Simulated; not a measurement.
# Atoms in Li₂FeSiO₄

Li₂FeSiO₄ (space group Pmn2₁, No. 31), with a = 6.152 Å, b = 5.220 Å and c = 4.848 Å. The picture shows the structure after relaxing cell and atoms with LDA.

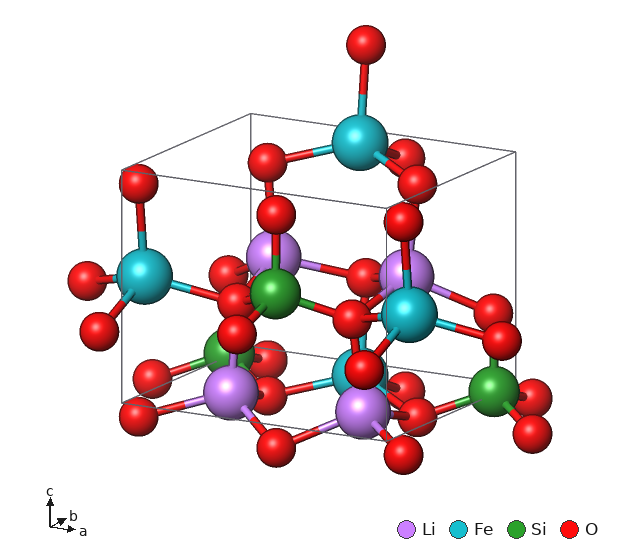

Thin lines mark the conventional cell. Atoms beyond the cell are drawn where they complete the neighbours of those inside.

## Questions

1. By how many O atoms is Li surrounded, and in which shape?
2. By how many O atoms is Fe surrounded, and in which shape?
3. How many O atoms surround each Si, and how are they arranged?
4. And seen from O: to which atoms is it bound?

## Answers

1. Four O, at the corners of a tetrahedron, 1.91–1.93 Å away.
2. Four O, at the corners of a distorted tetrahedron, 1.94–1.99 Å away.
3. Four O, at the corners of a tetrahedron, 1.63–1.64 Å away.
4. To one Fe, two Li and one Si.

Cost of the run (cell relaxation, LDA, spin-polarised, Li2FeSiO4, 16 atoms, k-mesh 4×4×4, cutoff 420 eV): 3.5 min of wall time on 4 threads of Intel Xeon Platinum 8488C (Sapphire Rapids), shared host.
